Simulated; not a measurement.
**C2H5OSi (charge +1): single-point calculation**

System: C2H5OSi, charge +1.
Method: RKS r2SCAN-D4/def2-TZVPP.

The geometry comes from this level: PBE0-D4/def2-TZVP.

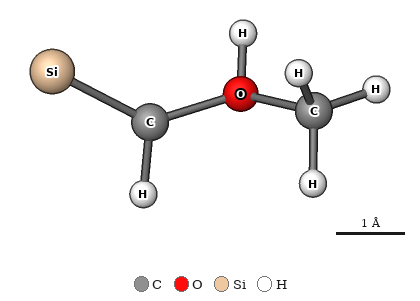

Figure 1. The structure as given in the input (ball-and-stick view, seen at a tilt). Bond lengths as drawn: C–H 1.09 Å, C–O 1.44 to 1.48 Å, C–Si 1.74 Å and H–O 0.97 Å.

### Input
```yaml
crystal:
  periodic: [false, false, false]
  atoms:
    - {symbol: C, position_ang: [-0.313988, -0.946682, 0.555235]}
    - {symbol: C, position_ang: [0.085322, 1.124080, -0.796058]}
    - {symbol: O, position_ang: [0.607638, -0.095430, -0.231127]}
    - {symbol: Si, position_ang: [0.105397, 2.814619, -0.400981]}
    - {symbol: H, position_ang: [-0.413656, 0.879382, -1.738163]}
    - {symbol: H, position_ang: [1.468708, 0.021971, 0.196694]}
    - {symbol: H, position_ang: [-1.130816, -1.180737, -0.120759]}
    - {symbol: H, position_ang: [0.252355, -1.836914, 0.819684]}
    - {symbol: H, position_ang: [-0.652045, -0.381240, 1.420579]}
basis:
  gaussian: {orbitals: def2-TZVPP}
total_charge: 1
hamiltonian: {xc: r2scan, dispersion: d4}
```

Run on 2 threads of Arm Neoverse V1, 23 GiB of memory available, shared host.

Launch command:
```bash
dft run in.yaml --threads 2 --pin off --events-out ev --progress --plain --max-ram 4352MiB
```

### The program's output
```
Functional definition: r2SCAN
  name "r2SCAN"
  cite "Furness, Kaplan, Ning, Perdew & Sun, J. Phys. Chem. Lett. 11, 8208 (2020) doi:10.1021/acs.jpclett.0c02405"
  cite "Furness, Kaplan, Ning, Perdew & Sun, J. Phys. Chem. Lett. 11, 9248 (2020) doi:10.1021/acs.jpclett.0c03077"
  parent r2scan
  parameter k0 = 0.174
  parameter k1 = 0.065
  parameter a1 = 4.9479
  exchange = r2scan_x(k0 = k0, k1 = k1, a1 = a1)
  correlation = r2scan_c
1094 factors; their error is unknown
mean field evaluation 1: about -12042.3334 eV, gradient 1.0e2 eV
mean field evaluation 2: about -11881.3588 eV, gradient 2.3e2 eV
mean field evaluation 4: about -12066.0313 eV, gradient 2.9e1 eV
mean field evaluation 8: about -12067.6047 eV, gradient 2.1e-1 eV
mean field evaluation 16: about -12067.5697 eV, gradient 1.7e-3 eV
mean field -12067.56970085 eV, -443.4750068139 hartree, gradient 3.4e-5 eV, S^2 0.000000; 0 other end points of the search recorded, 0 dependent functions left out
reference -12067.56971226 eV, -443.4750072331 hartree; 19, 19 occupied and 186, 186 virtual orbitals, 1094 factors
Total energy: -12067.60472363 eV, -443.4762938772 hartree
```

### Key numbers

```csv
quantity,value
outcome,converged
total energy,−12067.6047 eV
mean-field energy,−12067.5697 eV
dispersion energy,−0.0350 eV
SCF solution under orbital rotations,stable
wall time,5 s (CPU time 9.5 s)
peak memory,0.24 GiB
```
